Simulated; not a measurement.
# How TiO2 (Anatase) absorbs and reflects light, part 2 of 2

Wanted: where TiO2 (Anatase) starts to absorb, how strongly, and its refractive index.

DFT, PBE, plane-wave PAW, default files, scalar-relativistic, independent-particle optical response without local fields.

So far. Step 2 (Ground state and bands): There is a gap, 2.16 eV on the path, so no carriers' term is needed. The cell is left with a pressure of 5.2 GPa and forces up to 0.10 eV/Å, as it stands unrelaxed at this level.

## 3. Spectrum (continued)

Refractive index n and extinction k against photon energy:

```
photon energy (eV)  n, E ∥ x or y  k, E ∥ x or y  n, E ∥ z  k, E ∥ z
                 0           2.63              0      2.56         0
                 1           2.68              0      2.60         0
                 2           2.91              0      2.77         0
                 3           3.26          0.476      3.46    0.0144
                 4           3.05           1.61      3.03      1.06
                 5           2.44           1.93      1.83     0.889
                 6           1.74           1.11      2.20      1.01
                 7           2.03           1.90      3.03      1.27
                 8           1.24           1.85      1.50      2.41
                 9           1.26           1.16      1.55      2.00
                10          0.791           1.00     0.464      1.60
                11          0.818          0.743     0.288     0.948
```

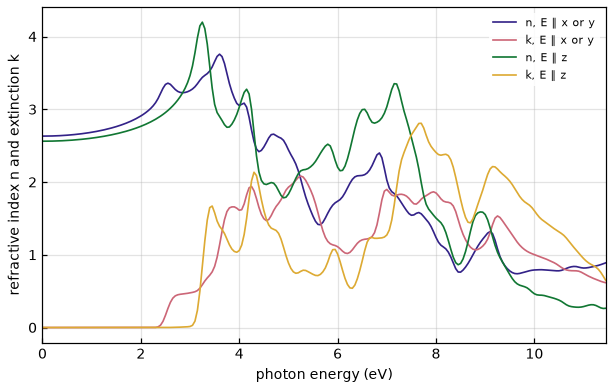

Refractive index n and extinction k against photon energy.

The reflectivity at normal incidence has structure finer than the step of the table below, so its rows give means over 0.5 eV, whole bins alone (the curve runs from 0 to 11.4 eV). Peaks (eV: height): E ∥ x or y 4.20: 38.6, 5.30: 40.1, 8.40: 44.3, 9.40: 37.5; E ∥ z 3.35: 40.4, 4.30: 40.8, 5.90: 24.5, 8.35: 55.7, 10.70: 61.6.

Reflectivity at normal incidence against photon energy; means over each step:

| photon energy (eV) | E ∥ x or y (%) | E ∥ z (%) |
| --- | --- | --- |
| 0.5 | 20.4 | 19.4 |
| 1.0 | 20.9 | 19.8 |
| 1.5 | 22.0 | 20.6 |
| 2.0 | 24.0 | 22.0 |
| 2.5 | 28.3 | 24.6 |
| 3.0 | 29.4 | 31.6 |
| 3.5 | 35.0 | 35.6 |
| 4.0 | 37.3 | 31.9 |
| 4.5 | 33.1 | 32.3 |
| 5.0 | 37.0 | 19.2 |
| 5.5 | 34.6 | 19.5 |
| 6.0 | 20.4 | 21.4 |
| 6.5 | 23.7 | 27.2 |
| 7.0 | 34.0 | 33.9 |
| 7.5 | 35.3 | 48.1 |
| 8.0 | 39.9 | 51.2 |
| 8.5 | 36.3 | 44.3 |
| 9.0 | 24.4 | 41.4 |
| 9.5 | 35.3 | 57.7 |
| 10.0 | 25.3 | 59.3 |
| 10.5 | 19.4 | 59.2 |
| 11.0 | 14.7 | 54.8 |

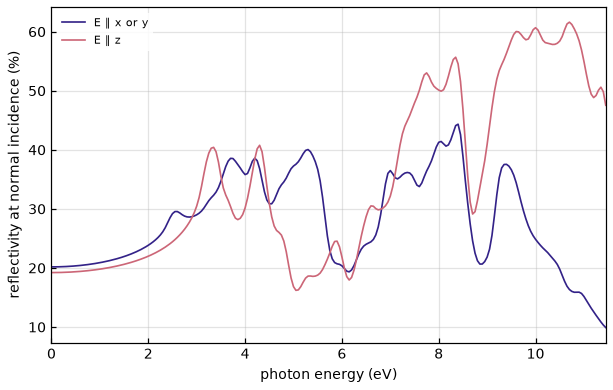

Reflectivity at normal incidence against photon energy.

Values under 1 per cm are given as 1. The absorption coefficient by photon energy:

```csv
photon energy (eV),E ∥ x or y (1/cm),E ∥ z (1/cm)
0.00,1,1
1.00,1,1
2.00,1,1
3.00,1.4e5,4381
4.00,6.5e5,4.3e5
5.00,9.8e5,4.5e5
6.00,6.8e5,6.1e5
7.00,1.3e6,9.0e5
8.00,1.5e6,2.0e6
9.00,1.1e6,1.8e6
10.00,1.0e6,1.6e6
11.00,8.3e5,1.1e6
```

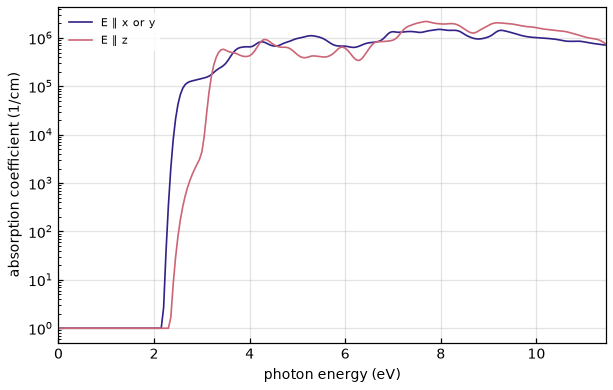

Absorption coefficient against photon energy.

At chosen wavelengths:

```
wavelength (nm)  n xy   k xy  R (%) xy     1/α xy   n z    k z  R (%) z      1/α z
           1550  2.66  0.000      20.6  over 1 mm  2.59  0.000     19.6  over 1 mm
           1064  2.71  0.000      21.2  over 1 mm  2.62  0.000     20.0  over 1 mm
            800  2.77  0.000      22.1  over 1 mm  2.67  0.000     20.7  over 1 mm
            532  3.13  0.006      26.6     7.4 µm  2.88  0.000     23.4  over 1 mm
            365  3.52  0.717      32.8      41 nm  3.62  1.638     39.7      18 nm
            308  3.06  1.616      35.9      15 nm  3.08  1.097     31.0      22 nm
            193  2.09  1.172      23.4      13 nm  2.90  0.724     26.2      21 nm
```

Rows near the edge hang on the gap, which this functional as a rule makes too small, and phonon-assisted absorption is left out.

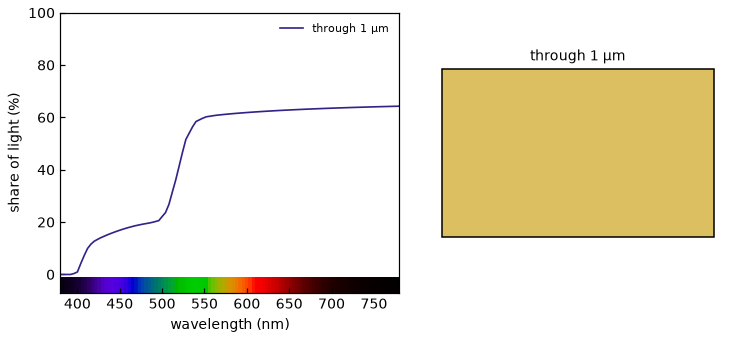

Light through 1 µm across the visible range, with the colour that it makes of daylight (sRGB).

Through 1 µm of it, D65 light comes out yellow (x = 0.409, y = 0.435; 53 % transmitted). A larger true gap would move the edge to shorter wavelengths and change the colour.

At 1064 nm the birefringence n(z) − n(x) is -0.085: the crystal is uniaxial negative at this level.

The f-sum over the summed bands holds 22.9 of the cell's 48 electrons outside the frozen cores. Up to 11 eV the strength has a mean oscillator energy of 5.6 eV, and these transitions give 86 % of ε∞ − 1 along x; the rest comes from higher ones.

## 4. What came out

```json
{
  "gap on the path": "2.16 eV",
  "least direct gap on the path": "2.46 eV",
  "electronic dielectric constant ε∞, mean over x, y and z (by symmetry where fewer were run) (independent particles)": "6.80",
  "absorption onset, first axis (α over 10⁴ cm⁻¹, or the direct gap if that lies higher)": "2.46 eV",
  "main peak of Im epsilon, first axis": "4.18 eV",
  "photocurrent from vertical transitions in a film 500 nm thick on a perfect mirror (two passes), AM1.5G, no front reflection, all carriers collected": "6.65 mA/cm²"
}
```

In words: At this level (PBE, independent particles) TiO2 has a mean ε∞ = 6.80 and n = 2.66 at 1550 nm (E ∥ x); absorption sets in near 2.5 eV, and Im ε peaks at 4.2 eV (E ∥ x). The gap is indirect (2.16 eV), so absorption without phonons can begin only at the direct gap of 2.46 eV. Lines 0.1 eV wide carry a tail of absorption under the direct gap, past the threshold already at 2.41 eV. Absorption passes 10⁴ cm⁻¹ from the direct gap on, 2.46 eV, inside the visible range. Distinct maxima of Im ε, read by a parabola through the highest points, lie at 3.76 eV (11), 4.18 eV (11), 4.95 eV (9.5) and 6.93 eV (8.3) for E ∥ x or y. The f-sum over the summed bands holds 22.9 of the cell's 48 electrons outside the frozen cores. Up to 11 eV the strength has a mean oscillator energy of 5.6 eV, and these transitions give 86 % of ε∞ − 1 along x; the rest comes from higher ones. Through 1 µm of it, D65 light comes out yellow (x = 0.409, y = 0.435; 53 % transmitted). A larger true gap would move the edge to shorter wavelengths and change the colour. At 1064 nm the birefringence n(z) − n(x) is -0.085: the crystal is uniaxial negative at this level. Excitons and phonon-assisted transitions are missing, and so are local fields; PBE gaps are as a rule too small, which pulls the onset down and ε∞ up. In the base run ε includes the program's bounded estimate of what the bands above those summed add.

Wall times of the underlying runs (PBE, TiO2, 6 atoms, k-mesh 9×9×9, cutoff 420 eV), all on 4 threads of Arm Neoverse V1, shared host:

| run | dense mesh | wall time |
| --- | --- | --- |
| SCF and bands | – | 3.6 s |
| SCF and optical response | 8×8×8 | 30 s |

[Logs are printed without paths, hosts, clocks, repeated set-up lines and the standing remarks that a program may print on its own settings, such as how far it seeks lower states.]

[Hosts, paths, dates, database ids (printed as entryN), source tags and the programs' standing remarks are cut or masked in the printed files.]
